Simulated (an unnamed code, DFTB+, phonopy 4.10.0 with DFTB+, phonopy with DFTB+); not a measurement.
# Sr3AsN (Pm-3m): cheap methods against DFT phonons, part 4 of 4

Wanted: phonons of Sr3AsN (Pm-3m) from tight binding beside DFT, with their cost.

unnamed code; DFT LDA, scalar-relativistic, plane waves, PAW (first level; the others are named where they enter).

So far, highest frequency (cm⁻¹): step 5 (linear response in the unnamed code, LDA) 454; step 7 (from forces to phonons, DFTB+ GFN1-xTB) 396; step 11 (from forces to phonons, DFTB+ GFN1-xTB (own cell)) 635.

### 14. Force constants by phonopy, DFTB+ GFN2-xTB

Level of this step: GFN2-xTB tight binding, periodic (phonopy 4.10.0 with DFTB+).

phonons.py

```python
import numpy as np
import phonopy

ph = phonopy.load('phonopy_disp.yaml', produce_fc=False, is_nac=False)
f = np.load('forces.npy')
ph.forces = f - f.mean(axis=1, keepdims=True)
ph.produce_force_constants()
ph.symmetrize_force_constants()
ph.run_mesh([2, 2, 2], is_gamma_center=True)
m = ph.get_mesh_dict()
for q, w, x in zip(m['qpoints'], m['weights'], m['frequencies']):
    print('q', np.round(q, 4), 'weight', w, 'THz', np.round(x, 3))
ph.run_mesh([15, 15, 15], is_gamma_center=True)
ph.run_thermal_properties(temperatures=[100, 300], cutoff_frequency=0.05)
for t, F, S, C in zip(*ph.thermal_properties.thermal_properties):
    print(f'T {t:.0f} K  F {F:.3f} kJ/mol  S {S:.3f} J/K/mol  Cv {C:.3f} J/K/mol')
```

The run is started by

```
$ python phonons.py
```

What it wrote:

```text
<dir> DeprecationWarning: get_mesh_dict() is deprecated. Use the mesh property to access the Mesh result object; its qpoints, weights, frequencies, eigenvectors, and group_velocities attributes replace the dict keys.
  m = ph.get_mesh_dict()
q [0. 0. 0.] weight 1 THz [-1.357 -1.357 -1.357 -0.    -0.     0.     1.89   1.89   1.89   3.823
  3.823  3.823  6.482  6.482  6.482]
q [-0.5  0.   0. ] weight 3 THz [0.622 0.622 1.658 1.658 2.472 2.472 2.57  2.642 3.385 3.767 3.767 4.694
 6.453 6.453 6.959]
q [-0.5 -0.5  0. ] weight 3 THz [-1.677  2.543  2.594  2.594  2.757  2.757  3.513  3.557  3.557  4.291
  4.538  5.634  6.528  7.87   7.87 ]
q [-0.5 -0.5 -0.5] weight 1 THz [2.513 2.513 2.513 2.668 2.668 2.668 4.402 4.402 4.698 4.698 4.698 6.22
 8.25  8.25  8.25 ]
T 100 K  F 7.664 kJ/mol  S 81.492 J/K/mol  Cv 89.018 J/K/mol
T 300 K  F -21.844 kJ/mol  S 197.247 J/K/mol  Cv 115.116 J/K/mol
```

Numbers from this step:

```
share of modes beyond 3i cm⁻¹ on the dense interpolated mesh       : 0.0401
lowest frequency on the path                                       : -55.94 cm⁻¹
highest optical zone-centre mode (no LO-TO term)                   : 216.2 cm⁻¹
lowest optical zone-centre mode                                    : -45.27 cm⁻¹
lowest mode on the q mesh (acoustic ones at the zone centre apart) : -55.94 cm⁻¹
```

No LO-TO term; unit eigenvectors of the mass-weighted matrix. Modes at Γ, with each element's share of the kinetic energy (negative means imaginary):

| mode | frequency (cm⁻¹) | symmetry | Sr % | As % | N % |
| --- | --- | --- | --- | --- | --- |
| 1 | -45.3 | T1u | 27 | 72 | 1 |
| 2 | -45.3 | T1u | 27 | 72 | 1 |
| 3 | -45.3 | T1u | 27 | 72 | 1 |
| 4 | 0.0 | T1u | 75 | 21 | 4 |
| 5 | 0.0 | T1u | 75 | 21 | 4 |
| 6 | 0.0 | T1u | 75 | 21 | 4 |
| 7 | 63.0 | T2u | 100 | 0 | 0 |
| 8 | 63.0 | T2u | 100 | 0 | 0 |
| 9 | 63.0 | T2u | 100 | 0 | 0 |
| 10 | 127.5 | T1u | 69 | 6 | 24 |
| 11 | 127.5 | T1u | 69 | 6 | 24 |
| 12 | 127.5 | T1u | 69 | 6 | 24 |
| 13 | 216.2 | T1u | 29 | 0 | 71 |
| 14 | 216.2 | T1u | 29 | 0 | 71 |
| 15 | 216.2 | T1u | 29 | 0 | 71 |

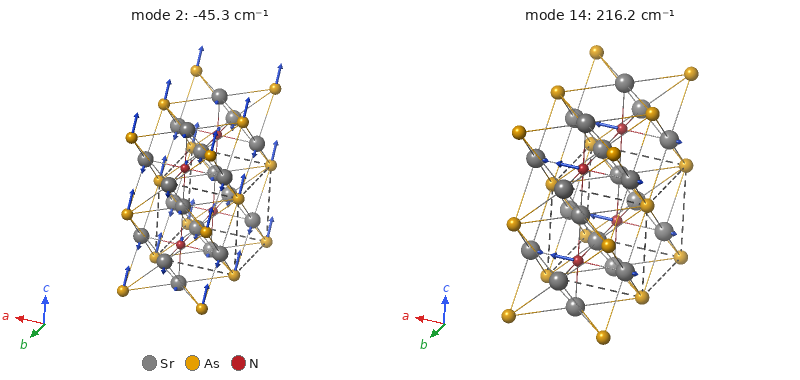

Displacement patterns of modes 2 and 14 at Γ; arrows are exaggerated. 1×2×2 cells are drawn. Some periodic images of atoms are drawn too.

Frequencies (cm⁻¹) at each irreducible wavevector; negative means imaginary. Frequencies by wavevector:

| q (fractions) | star | mode 1 | mode 2 | mode 3 | mode 4 | mode 13 | mode 14 | mode 15 |
| --- | --- | --- | --- | --- | --- | --- | --- | --- |
| 0 0 0 | 1 | -45.27 | -45.27 | -45.27 | 0 | 216.2 | 216.2 | 216.2 |
| -0.5 0 0 | 3 | 20.75 | 20.75 | 55.3 | 55.3 | 215.3 | 215.3 | 232.1 |
| -0.5 -0.5 0 | 3 | -55.94 | 84.82 | 86.54 | 86.54 | 217.8 | 262.5 | 262.5 |
| -0.5 -0.5 -0.5 | 1 | 83.84 | 83.84 | 83.84 | 89 | 275.2 | 275.2 | 275.2 |

The thermal lines of the log leave the imaginary modes out and are not taken as results.

The top of the spectrum, reached at another wavevector, goes from 454 cm⁻¹ in the first level to 275 cm⁻¹ in the same cell, which was relaxed with LDA and not with GFN2-xTB.

### 15. Side by side: unnamed-code LDA and DFTB+ GFN2-xTB

Modes are paired by rank here, not by symmetry.

Numbers from this step:

```
root-mean-square difference : 73.93 cm⁻¹
largest difference          : 221.5 cm⁻¹
```

The 12 of 57 modes that differ most. Frequencies side by side:

| q (reciprocal lattice) | mode | unnamed-code LDA (cm⁻¹) | DFTB+ GFN2-xTB (cm⁻¹) |
| --- | --- | --- | --- |
| 0 0 0 | 4 | 49.31 | -45.27 |
| 0 0 0 | 5 | 49.31 | -45.27 |
| 0 0 0 | 6 | 49.31 | -45.27 |
| 0 0 -0.5 | 15 | 453.6 | 232.1 |
| 0 -0.5 -0.5 | 14 | 423.9 | 262.5 |
| 0 -0.5 -0.5 | 15 | 423.9 | 262.5 |
| -0.5 -0.5 -0.5 | 1 | -48.41 | 83.84 |
| -0.5 -0.5 -0.5 | 2 | -48.41 | 83.84 |
| -0.5 -0.5 -0.5 | 3 | -48.41 | 83.84 |
| -0.5 -0.5 -0.5 | 13 | 440.1 | 275.2 |
| -0.5 -0.5 -0.5 | 14 | 440.1 | 275.2 |
| -0.5 -0.5 -0.5 | 15 | 440.1 | 275.2 |

Differences on the mesh leave out the acoustic modes at Γ and count each listed wavevector once.

The largest difference on the solved modes is 221.5 cm⁻¹, 49 % of the first level's highest frequency, between 454 and 232 cm⁻¹ as paired by rank.

### 16. All levels side by side

Results are set side by side.

The reference's highest value is that of its solved modes. Ladder, by row:

| level | volume (Å³/atom) | highest (cm⁻¹) | mean of the real modes (cm⁻¹) | deepest imaginary point, path included (cm⁻¹; 0: none) | zero-point energy (eV/cell) | CPU time (s) |
| --- | --- | --- | --- | --- | --- | --- |
| unnamed-code LDA | 24.75 | 453.6 | 161.3 | -50.4 | – | 464.3 |
| DFTB+ GFN1-xTB | 24.75 | 395.6 | 154.1 | 0 | 0.1433 | – |
| DFTB+ GFN1-xTB (own cell) | 22.41 | 634.8 | 238.2 | 0 | 0.2216 | – |
| DFTB+ GFN2-xTB | 24.75 | 275.2 | 128.8 | -55.9 | – | – |

The highest mode spans 275.2 to 634.8 cm⁻¹ over the rows.

### 17. What came out

* space group after relaxation: Pm-3m
* volume per atom: 24.8 Å³
* gap on the k-mesh: 0.279 eV
* highest optical zone-centre mode (no LO-TO term) (first level): 271.4 cm⁻¹
* lowest mode on the q mesh (acoustic ones at the zone centre apart) (first level): -50.4 cm⁻¹
* highest frequency, unnamed-code LDA: 453.6 cm⁻¹
* highest frequency, DFTB+ GFN1-xTB: 395.6 cm⁻¹
* highest frequency, DFTB+ GFN1-xTB (own cell): 634.8 cm⁻¹
* highest frequency, DFTB+ GFN2-xTB: 275.2 cm⁻¹

In words: In the first level's cell, DFTB+ GFN1-xTB misses unnamed-code LDA by 9.1 %, and DFTB+ GFN2-xTB, the farthest, misses it by 16 % of its highest frequency (root mean square). Each in its own relaxed cell, DFTB+ GFN1-xTB misses unnamed-code LDA by 23 % of its highest frequency (root mean square). With unnamed-code LDA, Sr3AsN is unstable, with a mode at 50i cm⁻¹, and its spectrum reaches 454 cm⁻¹. The unnamed code's log warns that its response is not converged in the k mesh. Imaginary modes count as negative numbers here; near zero a small change of the force constants moves a frequency far, so these shares overstate differences in soft modes and another measure could rank the levels otherwise. Where modes are paired by rank, a crossing of modes can hide larger changes than these shares show. On stability, DFTB+ GFN1-xTB and DFTB+ GFN1-xTB (own cell) disagree with the reference. No LO-TO term was added to the displaced-cell results, so polar modes near Γ lack their splitting. Fitted and semiempirical models are trusted only near the systems that they were fitted to. These are harmonic frequencies at zero temperature: anharmonic shifts and linewidths and thermal expansion are left out. The unnamed code's log warns that force constants on this k mesh are to be taken as unconverged. The unnamed code marks its own field response as not converged. The structure comes from a database and need not be the phase that is stable at ambient conditions.

Measured cost of this study's runs, whether or not they are used above (Sr3AsN), all on 2 threads of Intel Xeon Platinum 8488C (Sapphire Rapids), shared host:

| program | run | level | atoms | k-mesh | cutoff | q-mesh | supercell | runs | wall time |
| --- | --- | --- | --- | --- | --- | --- | --- | --- | --- |
| unnamed code | SCF | LDA | 5 | 4×4×4 | 420 eV | – | – | 1 | 2 s |
| unnamed code | cell relaxation | LDA | 5 | 6×6×6 | 420 eV | – | – | 2 | 4.3 to 12 s each |
| unnamed code | DFPT phonons | LDA | 5 | 6×6×6 | 420 eV | 2×2×2 | – | 1 | 4 min |

[Host names and launcher messages were left out of these logs when they were recorded.]

[Logs are printed without paths, hosts, clocks, repeated set-up lines and the standing remarks that a program may print on its own settings, such as how far it seeks lower states.]

[Hosts, paths, dates, database ids (printed as entryN), source tags and the programs' standing remarks are cut or masked in the printed files.]
